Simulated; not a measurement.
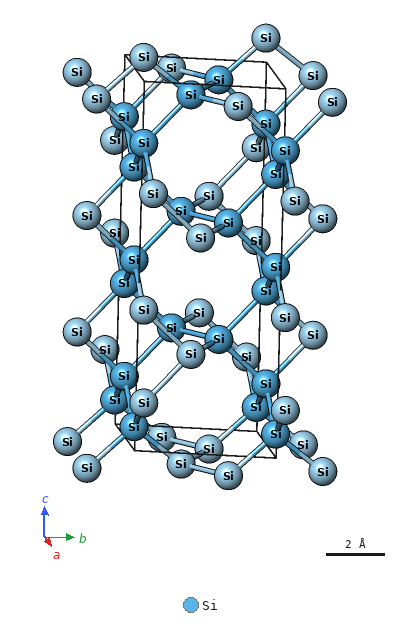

*The structure (ball-and-stick view of the cell of the calculation, seen slightly off an axis; neighbours outside the cell are drawn fainter). An atom can appear more than once, as a periodic image.*

Near neighbours in the periodic cell (some may lie outside the picture): Si has 4 Si at 2.21 to 2.38 Å.

# Single-point calculation, with input and output: Si

The run: single-point calculation of Si (Fmm2, 12 atoms in the cell). Method and program: DFT PBEsol, scalar-relativistic, plane waves, PAW, PAW set soft_1, no spin polarisation.

The structure derives from a Materials Project entry. Figures and captions count atoms from 1; the log counts them from 0 in places.

**Output**
```
Warning: [file] the record states the generating functional pbe (its physics header spells it `PBE`), which answers neither for hamiltonian.xc's functional nor for the pbesol family's — results may be inconsistent (PPs are generated against a specific XC)
Warning: crystal.symmetry: narrowed to the stabiliser of the k-point mesh — unitary ops 4 → 1; excluded 3 operations that carry a point of the 9×7×3 mesh (shift [0, 0, 0]) off the mesh (the run samples exactly the mesh kpoints.mp_grid names, as under crystal.symmetry.detect: false, and its converged state has the mesh's symmetry, not the crystal's; ε∞, the Born charges and the force constants of a linear response (`dielectric:` by the response, `phonons.method: dfpt`) are averaged over those of the crystal's operations that the state keeps within a tolerance, where `mesh_tensors`, `unaveraged_element` or `gamma_mean_max_change_ev_ang2` stands beside them; a row that `dielectric.field_direction` solves alone is averaged likewise, with nothing beside; a Γ-centred mesh of equal divisions is mapped onto itself by every operation and keeps the whole group, as does a half-shifted one under kpoints.further_shifts: images)
Engine: dft, aarch64-unknown-linux-gnu
Pseudopotentials: kind: paw
Pseudopotential: Si, paw, valence charge 4, recommended cutoff 420 eV (normal), [file]
Functional definition: PBEsol
  exchange = pbesol_x
  correlation = pbesol_c
Crystal: 12 atoms, lattice volume = 249.609 Å³
Basis set: ecut = 420 eV, 4903 PW (Γ), exchange–correlation on 54×72×192 points (8 copies of the dense FFT grid, shifted against one another)
Bands: 36, of which v1, the nominal top of the filled ones, is band 24 counted from 1 (23 counted from 0)
Symmetry: 1 space group operations
k-points: 95 of 189 (time reversal used)
Non-local potential: Si, projectors of the file, l = 0: 2, l = 1: 2, l = 2: 1
PAW form: soft (Blöchl's): semilocal exchange-correlation on the pseudo side does not see the compensation charge
PAW frozen core: Si, regenerated for the run's functional, and the local potential with it (the file was generated under x = pbe(κ = 0.804, μ = 0.2195149727645171), c = pbe(β = 0.06672455060314922))
PAW one-centre angular grid: Si, 110 points (default); XC on 64 Gauss nodes
Initial density: superposition of atomic densities (chi_scale 0.1, normalization cell)
Initial wavefunctions: pseudopotential atomic-orbital guess
Functional: x = pbesol(κ = 0.804, μ = 0.12345679012345678), c = pbesol(β = 0.046)
SCF iter   1: F=—  HF=-7457.919843 eV  |F-HF|=—  |Δ(HF+E_count)|=         —  Δρ=4.60e-2  dr2=5.31e0  ethr=3.10e-3  ⟨swp⟩=9.6  Hψ=21517  notcnv=0  defer=17
preconditioner: auto → Resta (q_TF=auto, 2.073 Å⁻¹)  ε∞=5.2  [insulator: Δε(μ)=0.522 eV  Ē_g=7.948 eV  σ=0.030 eV  W_gap=1.00  n_scr=38 (ndim 8)  ℏωp=16.3 eV  f_vac=0.000  D(μ)=0.00/eV (n_scr^D=0)  ε∞_Penn≈5.2]
SCF iter   2: F=—  HF=-7456.785084 eV  |F-HF|=—  |Δ(HF+E_count)|=    1.13e0  Δρ=2.57e-2  dr2=1.74e0  ethr=3.10e-3  ⟨swp⟩=3.1  Hψ=7003  notcnv=0  defer=456
SCF iter   3: F=—  HF=-7456.274713 eV  |F-HF|=—  |Δ(HF+E_count)|=   5.10e-1  Δρ=2.31e-3  dr2=2.21e-2  ethr=3.10e-3  ⟨swp⟩=2.8  Hψ=5534  notcnv=0  defer=456
SCF iter   4: F=—  HF=-7456.283369 eV  |F-HF|=—  |Δ(HF+E_count)|=   8.66e-3  Δρ=9.39e-4  dr2=8.28e-3  ethr=4.61e-5  ⟨swp⟩=3.1  Hψ=5459  notcnv=0  defer=533
SCF iter   5: F=—  HF=-7456.285148 eV  |F-HF|=—  |Δ(HF+E_count)|=   1.78e-3  Δρ=2.46e-4  dr2=6.97e-4  ethr=1.73e-5  ⟨swp⟩=2.3  Hψ=4293  notcnv=0  defer=533
SCF iter   6: F=—  HF=-7456.285324 eV  |F-HF|=—  |Δ(HF+E_count)|=   1.76e-4  Δρ=6.00e-5  dr2=2.10e-5  ethr=1.45e-6  ⟨swp⟩=2.6  Hψ=4951  notcnv=0  defer=531
SCF iter   7: F=—  HF=-7456.285385 eV  |F-HF|=—  |Δ(HF+E_count)|=   6.15e-5  Δρ=1.74e-5  dr2=1.42e-6  ethr=4.37e-8  ⟨swp⟩=2.3  Hψ=5155  notcnv=0  defer=531
SCF iter   8: F=—  HF=-7456.285386 eV  |F-HF|=—  |Δ(HF+E_count)|=   6.99e-7  Δρ=4.63e-6  dr2=1.73e-7  ethr=2.97e-9  ⟨swp⟩=2.1  Hψ=4289  notcnv=0  defer=531
SCF iter   9: F=-7456.285386 eV  HF=-7456.285386 eV  |F-HF|=5.97e-8  |Δ(HF+E_count)|=   8.49e-8  Δρ=1.90e-6  dr2=7.42e-8  ethr=2.08e-10  ⟨swp⟩=20.3  Hψ=31616  notcnv=0
SCF 1 converged in 9 iterations: F = -7456.285386 eV  dr2 = 7.42e-8
  greatest PAW one-centre occupation: 0.638 electrons in one spin orbital (limit 2), on the Si atom at site 7 (counted from 0), in its partial waves of l = 0
```

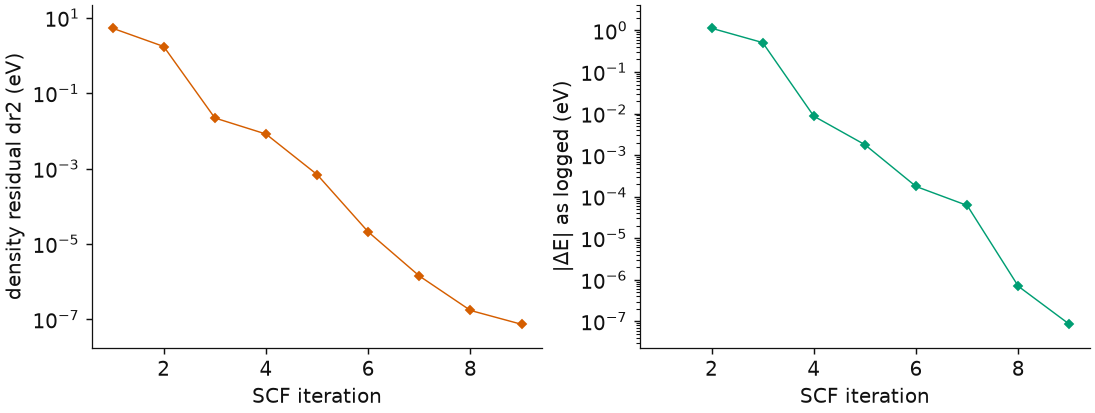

*Convergence of the self-consistent field: density residual dr2 and size of the energy change against the SCF iteration.*

The residual falls at every step.

```
SCF converged after 9 iterations
Free energy (F): -7456.285386 eV
Harris-Foulkes:  -7456.285386 eV  (|F-HF|=5.97e-8)
Internal energy: -7456.285386 eV  (E = F + TS)
E sigma→0 (E₀):  -7456.285386 eV
Entropy (-TS):   -0.000000 eV (-0.000 meV/atom)
Fermi energy:    6.010362 eV
--- Per-component energies (eV) ---
  E_band       = 32.938002
  E_kinetic    = 488.764217
  E_local      = -379.955827  (includes V_loc(G=0)·N_el)
  E_nonlocal   = 276.689733
  E_hartree    = 120.190777
  E_xc         = -671.220455
  E_vxc        = -573.768542  (∫ρ·V_xc dr)
  E_paw        = -5973.102375  (= ΣΔE_a)
  E_vpaw       = -19.172669  (= ΣTr[D̂ρ^β])
  E_aug_tail   = 0.000450  (compensation charges beyond the density's cutoff)
  E_ewald      = -1318.030634
  E_core_change = 0.378728  (= ΣΔE_core)
  E_smearing   = -0.000000  (= −TS)
  E_closure    = 0.000000  (closes the sum)
  Σ components = -7456.285386   (vs F -7456.285386, Δ=0.00e0)
--- Forces (eV/Å), atoms counted from 1 ---
  atom   1  Si     0.00061491     0.00937721     0.00004842
  atom   2  Si     0.01320620     0.00424780     0.00007960
  atom   3  Si     1.77878162     0.00612373    -0.00000479
  atom   4  Si    -0.00937578    -0.00061604    -0.00005013
  atom   5  Si    -0.00424772    -0.01320773    -0.00007841
  atom   6  Si    -0.00612341    -1.77878022     0.00000518
  atom   7  Si     0.00959389    -0.00959152     0.00008466
  atom   8  Si    -1.81165076     1.81165099     0.00008111
  atom   9  Si     0.03076618    -0.03076465     0.00007921
  atom  10  Si     0.16603807    -0.16603892    -0.00008151
  atom  11  Si     0.00215109    -0.00215414    -0.00008093
  atom  12  Si    -0.16975898     0.16975803    -0.00008198
  max |Σ_I F_I| component: 4.68e-6 eV/Å
--- Stress (GPa, compression-positive) ---
        2.932355      -0.048719       0.000470
       -0.048719       2.932280       0.000348
        0.000470       0.000348       0.107302
  P = ⅓ Tr σ = 1.9906 GPa (19.906 kbar)
--- Band table (eV; the first three rows and the last of 95) ---
  k-point 0: bands = ["-6.3418", "-5.7206", "-5.5146", "-3.5613", "-3.4264", "-1.7900", "0.0354", "0.2984", "0.4290", "0.5622", "0.6146", "0.8150", "2.0601", "3.4447", "3.6088", "3.8560", "3.8975", "4.0017", "4.0741", "4.2706", "4.3947", "4.4796", "4.4890", "5.3754", "6.8141", "6.9669", "7.1998", "7.5961", "7.6015", "7.6733", "7.7892", "7.8422", "7.9231", "8.2451", "8.2745", "8.8631"]
  k-point 1: bands = ["-6.3073", "-5.9144", "-5.2538", "-4.0809", "-2.7586", "-2.0787", "0.0479", "0.2184", "0.4586", "0.5266", "0.5676", "0.9127", "2.4724", "3.0910", "3.3155", "3.8557", "4.0965", "4.1900", "4.2100", "4.2654", "4.3913", "4.4110", "4.4778", "4.9645", "6.7387", "7.2171", "7.4222", "7.4333", "7.7638", "7.8030", "7.9412", "7.9859", "8.0500", "8.0951", "8.1438", "8.3369"]
  k-point 2: bands = ["-6.2287", "-5.6066", "-5.4015", "-3.5378", "-3.4155", "-2.3228", "-1.0210", "-0.7185", "0.3467", "0.5199", "1.8705", "2.2158", "2.6263", "2.6945", "2.7910", "3.5222", "3.7212", "4.3310", "4.4629", "4.4823", "4.6325", "4.7314", "4.7920", "4.7966", "6.9664", "7.0849", "7.1394", "7.4273", "7.5557", "7.5688", "8.0623", "8.1274", "8.4392", "8.5040", "8.5436", "8.9382"]
  k-point 94: bands = ["-4.6125", "-4.1215", "-4.0004", "-2.4769", "-2.2586", "-2.2285", "-2.1453", "-1.8080", "-1.7254", "-0.3221", "-0.1274", "0.6215", "0.7415", "1.6141", "1.8365", "2.5876", "2.8278", "3.1013", "3.4359", "3.5757", "3.6746", "3.8712", "4.3127", "4.4771", "6.9083", "7.0223", "7.3162", "7.5455", "7.7031", "8.4433", "8.7536", "9.0862", "9.1353", "9.2729", "9.3595", "9.9434"]
```

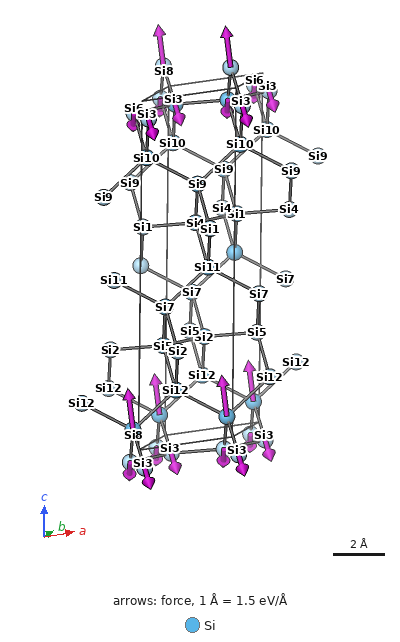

*Forces on the atoms as pink arrows (ball-and-stick view of the cell of the calculation, seen slightly off an axis; neighbours outside the cell are drawn fainter; atoms are numbered from 1 in the order of the input); the smallest are left out.*

The largest act on Si8 (2.56 eV/Å); Si3, Si6 (1.78 eV/Å). The geometry is not a stationary point of this energy.

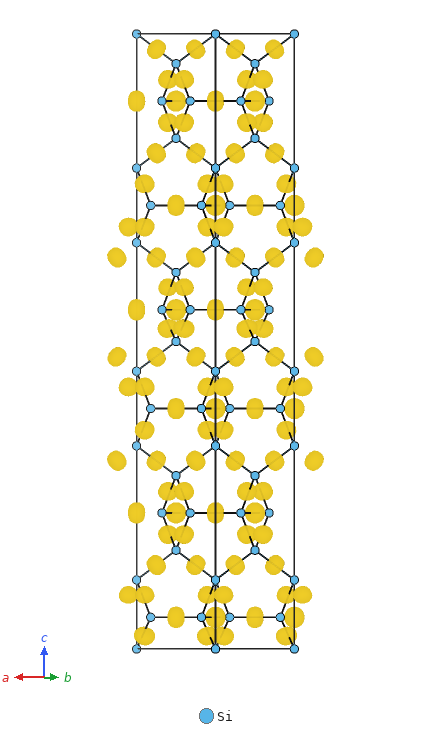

*Isosurface of the electron localisation function at 0.9 (yellow), seen along [110]. Core shells and regions of very low density are left out. Sticks mark near contacts. The outline is the cell set on symmetry axes.*

Si–Si (2.34 Å): the ELF peaks at about 0.95 between the atoms, which marks a covalent bond. Core electrons are frozen (PAW), so the fields are smoothed inside the atomic spheres.

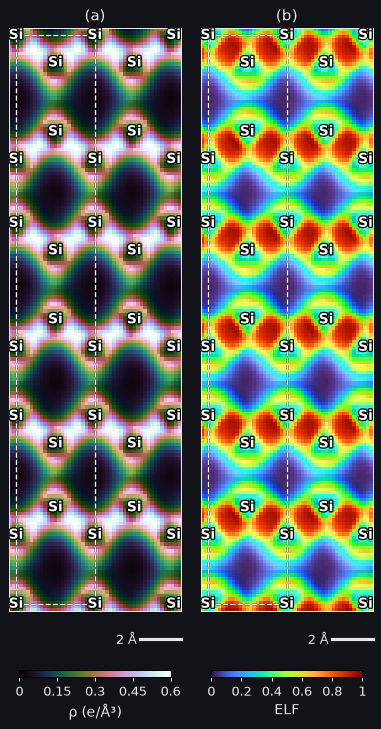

*(a) valence charge density (pseudo); (b) electron localisation function on the (010) plane of the conventional cell.*

Atoms in the plane: Si. Si–Si (2.34 Å): ρ at the midpoint is about 0.57 e/Å³, a local maximum along the line; the ELF peaks at about 0.95 between the atoms, as expected for localised, shared-pair bonding. Away from the nuclei the density in this plane falls to 0.02 e/Å³ at its lowest.

The run was set up as follows.

**Input file**
```yaml
crystal:
  lattice:
    - [0.0, 0.0, -3.8373624245]
    - [-3.3221878745, -3.3221878745, -1.9186812122]
    - [-9.7897869281, 9.7897869281, -1.9186812122]
  atoms:
    - { symbol: Si, position: [0.8399161181, 0.6425391386, 0.6180286253] }
    - { symbol: Si, position: [0.5095923275, 0.6425391386, 0.2786762064] }
    - { symbol: Si, position: [0.1702399086, 0.6425391386, 0.9573810442] }
    - { symbol: Si, position: [0.4824552567, 0.3574608614, 0.6180286253] }
    - { symbol: Si, position: [0.1521314661, 0.3574608614, 0.2786762064] }
    - { symbol: Si, position: [0.8127790472, 0.3574608614, 0.9573810442] }
    - { symbol: Si, position: [0.2702092928, 0.0, 0.3999814144] }
    - { symbol: Si, position: [0.9398855023, 0.0, 0.0606289955] }
    - { symbol: Si, position: [0.6005330834, 0.0, 0.7393338333] }
    - { symbol: Si, position: [0.0521620819, 0.0, 0.8360758362] }
    - { symbol: Si, position: [0.7218382913, 0.0, 0.4967234173] }
    - { symbol: Si, position: [0.3915145008, 0.0, 0.1573709984] }
basis:
  ecutwfc: 420
kpoints:
  mp_grid: { grid: [9, 7, 3] }
hamiltonian:
  xc: pbesol
  pseudopotentials: { kind: paw, paw: { folder: soft_1 } }
scf:
  occupations: { method: gaussian, width: 0.03 }
output:
  forces: true
  stress: true
  eigenvalues: true
  write_density: true
  write_potential: true
  elf: true
  volumetric_format: npy
```

Launched with:
```bash
dft run input.yaml --threads 2 --pin off --max-ram 4096MiB --backend cpu --events-out ev --progress --plain --runs-dir out
```

**Summary**

- outcome: converged
- space group (tolerance 0.01 Å): Fmm2 (42)
- electrons treated: 48
- free energy: −7456.2854 eV
- Fermi energy: 6.010 eV
- gap on the k-point mesh: 0.17 eV
- pressure: 1.99 GPa
- largest force (length of the vector): 2.562 eV/Å
- hardware: 2 threads of Arm Neoverse N1, 98 GiB of memory available, shared host
- wall time: 94 s (CPU time 3.1 min)
- peak memory: 0.85 GiB

Warnings of the run: the PAW datasets were made with another functional; the k-point mesh lowers the symmetry that the run can use.
